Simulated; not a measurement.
# Atomic motion in the optical modes of LiB

LiB in the orthorhombic space group Imma, a = 3.071 Å, b = 6.101 Å and c = 5.631 Å. Drawn are two of the zone-centre modes. The arrows give direction and relative size of each atom's displacement. Modes computed with PBEsol by linear response (a plane-wave cutoff of 420 eV and 16 × 16 × 16 k-points), at the computed lattice constants.

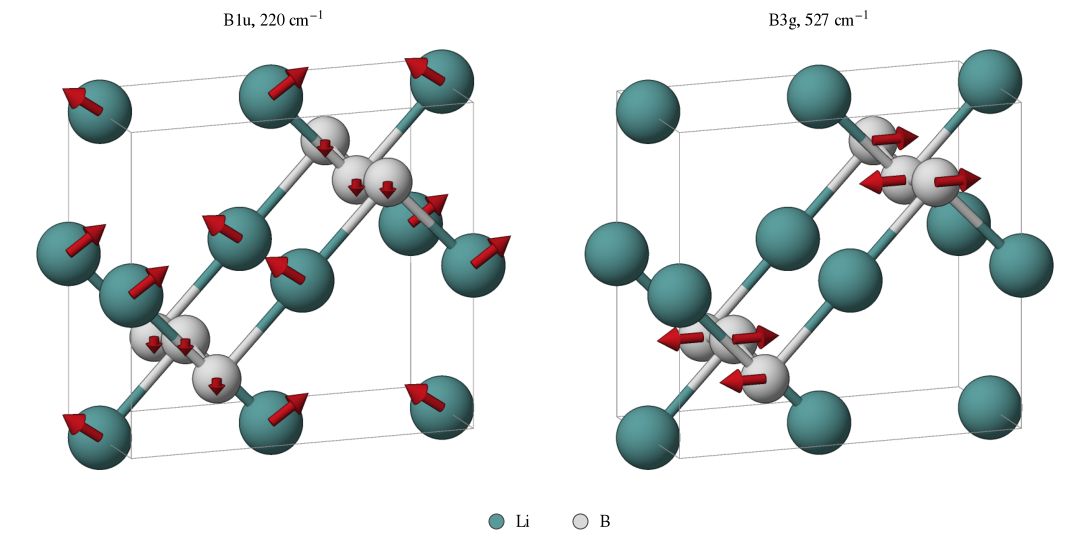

The B1u mode at 220 cm⁻¹: Li has 83 % of the kinetic energy. The B3g mode at 527 cm⁻¹: the Li atoms stay at rest and the B atoms move.

The run says nothing on whether this crystal structure is the stable one.

Cost of the run (DFPT phonons, PBEsol, LiB, 4 atoms, k-mesh 16×16×16, cutoff 420 eV): 75 s of wall time on 4 threads of Arm Neoverse V1, shared host.
